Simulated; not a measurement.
# NaNiO₂: which moments are parallel?

NaNiO₂ (space group P2₁/m, No. 11). Collinear spins, r²SCAN+U. Arrows show the moments; their direction in space is only a way to draw them. Other atoms are drawn small. Thin lines mark a cell that repeats in the calculation.

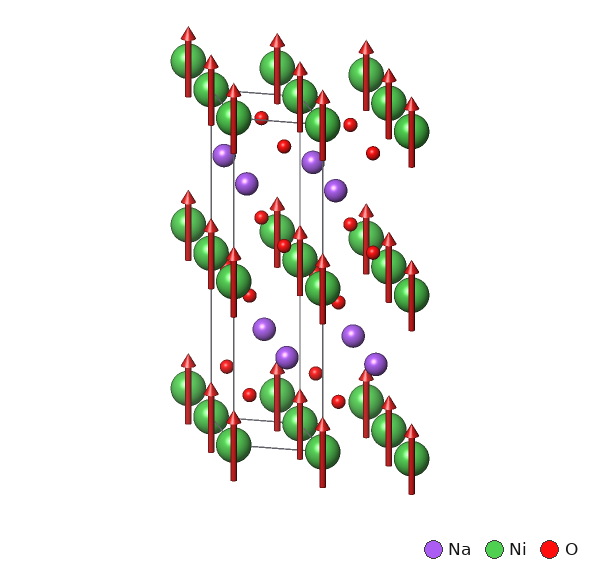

The Ni atoms carry 1.02 μB each, as the program attributes them to the atoms. All Ni moments point the same way: the order is ferromagnetic. One run doesn't tell whether another order has a lower energy.

Cost of the run (SCF, r2SCAN+U, spin-polarised, NaNiO2, 8 atoms, k-mesh 10×4×10, cutoff 500 eV): 6.3 min of wall time on 4 threads of Arm Neoverse V1, shared host.
